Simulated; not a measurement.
# SiH (doublet): the correlation ladder at distance Si1–H2 = 1.661 Å, cc-pVTZ

Aim: climb from Hartree-Fock through coupled cluster and multireference methods for SiH (doublet) at one geometry and basis, and see what each rung misses.

Method: cc-pVTZ, core rule «outside noble gas», up to 5 orbitals frozen; program: unnamed code, Gaussian basis.

Plan: UHF; CCSD(T) on ROHF; CCSD(T) on UHF; BCCD(T) on ROHF; CISD; CCSDT(Q) on ROHF; CCSDT(Q) on UHF; CASSCF and MRCISD+Q, 3 electrons in 3 orbitals; CASSCF and NEVPT2, 3 electrons in 3 orbitals; CASSCF and MRCISD+Q, 5 electrons in 5 orbitals; CASSCF and NEVPT2, 5 electrons in 5 orbitals; Full CI.

22 further runs of the same task are left out: 1 for a known fault of the program, 19 that didn't finish, 2 set aside as unsound or not needed.

## Step 1: What is computed

The geometry derives from a PBE0/def2-TZVP stationary point (not a proven minimum). One bond is set to the value named and the two fragments are kept rigid.

2 atoms, charge 0, spin multiplicity 2.

Atoms are counted from 1 here; the program's logs count them from 0.

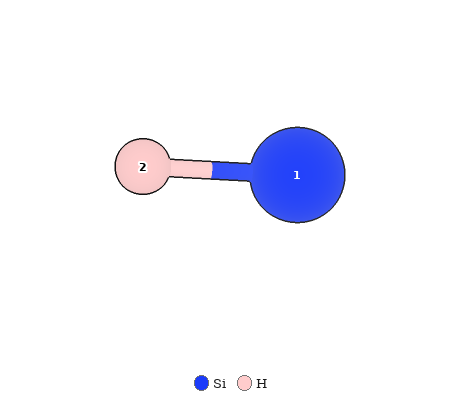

The geometry (silicon blue, hydrogen pink); atoms are numbered from 1 in the order of the file.

Geometry (Å):

```xyz
2
HSi
Si    0.0000    0.0000    0.0000
H     0.0000    0.0000    1.6610
```

In the tables R marks a restricted open-shell determinant and U an unrestricted one; 'pair' is the active space of 3 electrons in 3 orbitals; 'valence' is the active space of 5 electrons in 5 orbitals; energies count from the table's Hartree-Fock row.

## Step 2: UHF

Contents of in.yaml:

```yaml
crystal:
  periodic: [false, false, false]
  atoms:
    - {symbol: Si, position_ang: [0.000000, 0.000000, 0.000000]}
    - {symbol: H, position_ang: [0.000000, 0.000000, 1.661000]}
basis:
  gaussian: {orbitals: cc-pVTZ}
magnetization: {spin_polarized: true, initial_magnetization: 1}
hamiltonian: {xc: hf}
output: {orbitals: {seedname: orbitals}}
```

Run with:

```
dft run in.yaml --threads 1 --pin off --events-out ev --progress --plain --max-ram 2393MiB
```

Output:

```text
Functional definition: HF
  name "HF"
  cite "Fock, Z. Phys. 61, 126 (1930) doi:10.1007/BF01340294"
  parent pbe
  exchange = exact_x
  correlation = 0
415 factors; their error is unknown
mean field evaluation 1: about -7875.2721 eV, gradient 5.4e0 eV
mean field evaluation 2: about -7875.6357 eV, gradient 2.0e0 eV
mean field evaluation 4: about -7875.6986 eV, gradient 2.2e-1 eV
mean field evaluation 8: about -7875.9004 eV, gradient 6.1e-4 eV
mean field evaluation 16: about -7875.9004 eV, gradient 1.8e-6 eV
mean field evaluation 32: about -7875.6585 eV, gradient 1.6e0 eV
mean field -7875.90037909 eV, -289.4340004545 hartree, gradient 1.8e-6 eV, S^2 0.771588; 0 other end points of the search recorded, 0 dependent functions left out
reference -7875.90037909 eV, -289.4340004545 hartree; 8, 7 occupied and 40, 41 virtual orbitals, 415 factors
Total energy: -7875.90037909 eV, -289.4340004545 hartree
```

Wall time 0.24 s (1 thread of Arm Neoverse V2, shared host).

From the report: ⟨S²⟩ of the determinant 0.772 (pure doublet: 0.75).

## Step 3: CCSD(T) on ROHF

Contents of in.yaml:

```yaml
crystal:
  periodic: [false, false, false]
  atoms:
    - {symbol: Si, position_ang: [0.000000, 0.000000, 0.000000]}
    - {symbol: H, position_ang: [0.000000, 0.000000, 1.661000]}
basis:
  gaussian: {orbitals: cc-pVTZ}
magnetization: {spin_polarized: false, initial_magnetization: 1}
correlation: {method: ccsd_t, electrons: outside_noble_gas}
output: {forces: true}
```

Same command.

Output, shortened:

```text
Functional definition: HF
  name "HF"
  cite "Fock, Z. Phys. 61, 126 (1930) doi:10.1007/BF01340294"
  parent pbe
[...]
280 factors; integrals over basis functions are off by at most 9.3e-4 eV
[...]
mean field -7875.76633528 eV, -289.4290744352 hartree, gradient 2.2e-6 eV, S^2 0.750000; 2 other end points of the search recorded, 0 dependent functions left out
[...]
5 core orbitals not correlated: weight in the atoms' cores, before any rotation towards them, 1.000 or more for the frozen orbitals, at most 0.000 for the correlated occupied ones
reference -7875.76633528 eV, -289.4290744352 hartree; 3, 2 occupied and 40, 41 virtual orbitals, 280 factors
second order -2.28286897 eV of doubles, -0.07090460 eV of singles
cycle   1  -2.78983461 eV  change   -4.3e-1 eV  update   6.1e-2
[...]
cycle  12  -2.99777549 eV  change    6.8e-7 eV  update   4.8e-7
perturbative correction -0.09098030 eV, -0.0033434642 hartree
[...]
Total energy: -7878.85509106 eV, -289.5425841168 hartree
Atom 0 at     0.000000     0.000000     0.000000 Å, force    -0.000000    -0.000000     1.461742 eV/Å
Atom 1 at     0.000000     0.000000     1.661000 Å, force     0.000000     0.000000    -1.461742 eV/Å
Dipole moment:     0.000000     0.000000    -0.040716 e Å
```

Run time: 1.2 s. Hardware: 1 thread of Arm Neoverse V2, shared host.

From the report: correlation -3.0888 eV; T1 0.023; largest double amplitude 0.07.

## Step 4: CCSD(T) on UHF

in.yaml: that of step 3 with these lines changed.

```diff
@@ -7,3 +7,3 @@
   gaussian: {orbitals: cc-pVTZ}
-magnetization: {spin_polarized: false, initial_magnetization: 1}
+magnetization: {spin_polarized: true, initial_magnetization: 1}
 correlation: {method: ccsd_t, electrons: outside_noble_gas}
```

Launched as before.

Output, shortened:

```text
Functional definition: HF
  name "HF"
  cite "Fock, Z. Phys. 61, 126 (1930) doi:10.1007/BF01340294"
  parent pbe
[...]
280 factors; integrals over basis functions are off by at most 9.3e-4 eV
[...]
mean field -7875.90066090 eV, -289.4340108110 hartree, gradient 6.2e-7 eV, S^2 0.771588; 7 other end points of the search recorded, 0 dependent functions left out
determinant -7875.90066090 eV, -289.4340108110 hartree, with singles and doubles -7878.84040420 eV, -289.5420443847 hartree
determinant -7873.79559699 eV, -289.3566511391 hartree, with singles and doubles -7876.28817688 eV, -289.4482517605 hartree
determinant -7873.77484890 eV, -289.3558886609 hartree, with singles and doubles -7876.38467160 eV, -289.4517978760 hartree
5 core orbitals not correlated: weight in the atoms' cores, before any rotation towards them, 1.000 or more for the frozen orbitals, at most 0.000 for the correlated occupied ones
reference -7875.90066090 eV, -289.4340108110 hartree; 3, 2 occupied and 40, 41 virtual orbitals, 280 factors
second order -2.19892428 eV of doubles, -0.00000000 eV of singles
cycle   1  -2.86102906 eV  change   -1.6e-1 eV  update   1.8e-2
[...]
cycle  13  -2.86912060 eV  change    2.8e-8 eV  update   3.1e-8
perturbative correction -0.08581724 eV, -0.0031537254 hartree
[...]
Total energy: -7878.85559875 eV, -289.5426027738 hartree
Atom 0 at     0.000000     0.000000     0.000000 Å, force    -0.000000     0.000000     1.462364 eV/Å
Atom 1 at     0.000000     0.000000     1.661000 Å, force     0.000000     0.000000    -1.462364 eV/Å
Dipole moment:    -0.000000     0.000000    -0.040707 e Å
```

Run time: 1.6 s. Hardware: 1 thread of Arm Neoverse V2, shared host.

From the report: ⟨S²⟩ of the determinant 0.772 (pure doublet: 0.75); correlation -2.9549 eV; T1 0.020; largest double amplitude 0.07.

## Step 5: BCCD(T) on ROHF

Contents of in.yaml:

```yaml
crystal:
  periodic: [false, false, false]
  atoms:
    - {symbol: Si, position_ang: [0.000000, 0.000000, 0.000000]}
    - {symbol: H, position_ang: [0.000000, 0.000000, 1.661000]}
basis:
  gaussian: {orbitals: cc-pVTZ}
magnetization: {spin_polarized: false, initial_magnetization: 1}
correlation: {method: bccd_t, electrons: outside_noble_gas}
```

The command is unchanged.

Output, shortened:

```text
Functional definition: HF
  name "HF"
  cite "Fock, Z. Phys. 61, 126 (1930) doi:10.1007/BF01340294"
  parent pbe
[...]
280 factors; integrals over basis functions are off by at most 9.3e-4 eV
[...]
mean field -7875.76633528 eV, -289.4290744352 hartree, gradient 2.2e-6 eV, S^2 0.750000; 2 other end points of the search recorded, 0 dependent functions left out
[...]
5 core orbitals not correlated: weight in the atoms' cores, before any rotation towards them, 1.000 or more for the frozen orbitals, at most 0.000 for the correlated occupied ones
reference -7875.76633528 eV, -289.4290744352 hartree; 3, 2 occupied and 40, 41 virtual orbitals, 280 factors
second order -2.28286897 eV of doubles, -0.07090460 eV of singles
cycle   1  -2.80025703 eV  change   -4.4e-1 eV  update   6.1e-2
[...]
cycle  10  -2.99775605 eV  change   -3.3e-6 eV  update   3.4e-6
perturbative correction -0.09057310 eV, -0.0033285000 hartree
Total energy: -7878.85466442 eV, -289.5425684380 hartree
```

Run time: 0.72 s. Hardware: 1 thread of Arm Neoverse V2, shared host.

From the report: correlation -3.0883 eV; largest double amplitude 0.07.

## Step 6: CISD

in.yaml: that of step 5 with these lines changed.

```diff
@@ -8,2 +8,2 @@
 magnetization: {spin_polarized: false, initial_magnetization: 1}
-correlation: {method: bccd_t, electrons: outside_noble_gas}
+correlation: {active_space: {ras: {orbitals: [2, 1, 40], electrons: 5, max_holes: 2, max_particles: 2}, fixed_orbitals: true}}
```

Launched as before.

Output:

```text
Functional definition: HF
  name "HF"
  cite "Fock, Z. Phys. 61, 126 (1930) doi:10.1007/BF01340294"
  parent pbe
  exchange = exact_x
  correlation = 0
280 factors; integrals over basis functions are off by at most 9.3e-4 eV
mean field evaluation 1: about -7875.4428 eV, gradient 6.2e0 eV
mean field evaluation 2: about -7875.4432 eV, gradient 6.2e0 eV
mean field evaluation 4: about -7875.7645 eV, gradient 5.6e-1 eV
mean field evaluation 8: about -7875.7663 eV, gradient 3.0e-4 eV
mean field evaluation 16: about -7875.7663 eV, gradient 2.0e-6 eV
mean field -7875.76633528 eV, -289.4290744352 hartree, gradient 2.2e-6 eV, S^2 0.750000; 2 other end points of the search recorded, 0 dependent functions left out
reference -7875.76633528 eV, -289.4290744352 hartree; 8, 7 occupied and 40, 41 virtual orbitals, 280 factors
state -7878.67245740 eV, -289.5358724534 hartree
Total energy: -7878.67245740 eV, -289.5358724534 hartree
```

It took 0.57 s on 1 thread of Arm Neoverse V2, shared host.

From the report: 5,083 determinants.

## Step 7: CCSDT(Q) on ROHF

in.yaml: that of step 6 with these lines changed.

```diff
@@ -8,2 +8,2 @@
 magnetization: {spin_polarized: false, initial_magnetization: 1}
-correlation: {active_space: {ras: {orbitals: [2, 1, 40], electrons: 5, max_holes: 2, max_particles: 2}, fixed_orbitals: true}}
+correlation: {method: ccsdt_q, electrons: outside_noble_gas}
```

The command is unchanged.

Output, shortened:

```text
Functional definition: HF
  name "HF"
  cite "Fock, Z. Phys. 61, 126 (1930) doi:10.1007/BF01340294"
  parent pbe
[...]
527 factors; integrals over basis functions are off by at most 1.4e-7 eV
[...]
mean field -7875.76633923 eV, -289.4290745805 hartree, gradient 2.8e-6 eV, S^2 0.750000; 2 other end points of the search recorded, 0 dependent functions left out
[...]
5 core orbitals not correlated: weight in the atoms' cores, before any rotation towards them, 1.000 or more for the frozen orbitals, at most 0.000 for the correlated occupied ones
reference -7875.76633923 eV, -289.4290745805 hartree; 3, 2 occupied and 40, 41 virtual orbitals, 527 factors
second order -2.28288169 eV of doubles, -0.07090439 eV of singles
cycle   1  -2.78982648 eV  change   -4.3e-1 eV  update   6.6e-2
[...]
cycle  14  -3.11112136 eV  change    4.8e-7 eV  update   5.6e-7
perturbative correction -0.00246013 eV, -0.0000904082 hartree
Total energy: -7878.87992072 eV, -289.5434965897 hartree
```

Wall time 8 s (1 thread of Arm Neoverse V2, shared host).

From the report: correlation -3.1136 eV; T1 0.023; largest double amplitude 0.08.

## Step 8: CCSDT(Q) on UHF

in.yaml: that of step 7 with these lines changed.

```diff
@@ -7,3 +7,3 @@
   gaussian: {orbitals: cc-pVTZ}
-magnetization: {spin_polarized: false, initial_magnetization: 1}
+magnetization: {spin_polarized: true, initial_magnetization: 1}
 correlation: {method: ccsdt_q, electrons: outside_noble_gas}
```

The command is unchanged.

Output, shortened:

```text
Functional definition: HF
  name "HF"
  cite "Fock, Z. Phys. 61, 126 (1930) doi:10.1007/BF01340294"
  parent pbe
[...]
527 factors; integrals over basis functions are off by at most 1.4e-7 eV
[...]
mean field -7875.90066484 eV, -289.4340109556 hartree, gradient 5.3e-6 eV, S^2 0.771588; 7 other end points of the search recorded, 0 dependent functions left out
determinant -7875.90066484 eV, -289.4340109556 hartree, with singles and doubles -7878.84041585 eV, -289.5420448128 hartree
determinant -7873.79559799 eV, -289.3566511757 hartree, with singles and doubles -7876.28818354 eV, -289.4482520053 hartree
determinant -7873.77485357 eV, -289.3558888325 hartree, with singles and doubles -7876.38468502 eV, -289.4517983691 hartree
5 core orbitals not correlated: weight in the atoms' cores, before any rotation towards them, 1.000 or more for the frozen orbitals, at most 0.000 for the correlated occupied ones
reference -7875.90066484 eV, -289.4340109556 hartree; 3, 2 occupied and 40, 41 virtual orbitals, 527 factors
second order -2.19893622 eV of doubles, -0.00000000 eV of singles
cycle   1  -2.63295441 eV  change   -4.3e-1 eV  update   6.8e-2
[...]
cycle  15  -2.97764530 eV  change   -2.5e-7 eV  update   3.0e-7
perturbative correction -0.00238186 eV, -0.0000875316 hartree
Total energy: -7878.88069199 eV, -289.5435249336 hartree
```

It took 8 s on 1 thread of Arm Neoverse V2, shared host.

From the report: ⟨S²⟩ of the determinant 0.772 (pure doublet: 0.75); correlation -2.9800 eV; T1 0.020; largest double amplitude 0.08.

[end of part 1 of 2]
